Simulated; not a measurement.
**BeTe: a single-point run**

Wanted: a converged single-point run for BeTe, and a check of what comes out. The structure is shown as the input types it.

The COD entry's cell or inner coordinates are ideal or old and differ from later refinements, so a difference from it is no clean test against experiment.

Method: density functional or hybrid calculation with the settings of its input, plane waves (as first typed).

## (1) The starting structure

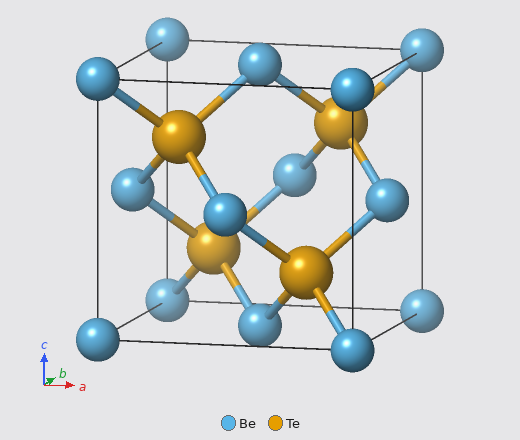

The starting structure, seen slightly off an axis (beryllium blue, tellurium amber). Atoms on the faces are drawn again on the opposite ones. The cell drawn here is the conventional one, which holds 4 of the cells typed in the input.

The cell carries a charge of +0.1 e.

As a file:

```cif
data_structure
_symmetry_space_group_name_H-M 'F-43m'
_symmetry_Int_Tables_number 216
_cell_length_a 5.6572
_cell_length_b 5.6572
_cell_length_c 5.6572
_cell_angle_alpha 90.000
_cell_angle_beta 90.000
_cell_angle_gamma 90.000
_cell_volume 181.06
loop_
_atom_site_label
_atom_site_type_symbol
_atom_site_symmetry_multiplicity
_atom_site_Wyckoff_symbol
_atom_site_fract_x
_atom_site_fract_y
_atom_site_fract_z
_atom_site_occupancy
Be1 Be 4 a 0.00000 0.00000 0.00000 1
Te1 Te 4 d 0.25000 0.25000 0.75000 1
```

## (2) The calculation

The input, input.yaml:

```yaml
crystal:
  lattice:
    - [0.0, 2.8286228801, 2.8286228801]
    - [2.8286228801, 0.0, 2.8286228801]
    - [2.8286228801, 2.8286228801, 0.0]
  atoms:
    - { symbol: Be, position: [0.0, 0.0, 0.0] }
    - { symbol: Te, position: [0.25, 0.25, 0.25] }
kpoints:
  mp_grid: { grid: [6, 6, 6] }
hamiltonian:
  xc: pbe
scf:
  occupations: { method: fixed }
  n_extra_bands: 4
  max_iter: 50
output:
  forces: true
  stress: true
  eigenvalues: true
total_charge: 0.1
```

Started as:

```bash
$ dft run input.yaml --threads 4 --pin off --max-ram 3686MiB --backend cpu --events-out ev --progress --plain --runs-dir out
```

**Question.** How will this run end, and is anything wrong with its input?

The run ended at the input check. Its message: «inconsistent input (total_charge, scf.occupations.method): 0.1 gives a fractional electron count (17.900) which fixed/explicit occupations and the σ = 0 step fill (a smearing width below the step floor) cannot realise ...»

The typed charge leaves an electron count that fixed occupations can't fill in whole bands.

Remedy: remove the charge, or use smearing if the charged cell is meant.

Time and hardware: the run behind this (2 atoms in its input) lasted 0.19 s of wall time on 4 threads (processor not recorded). The program was a development build.
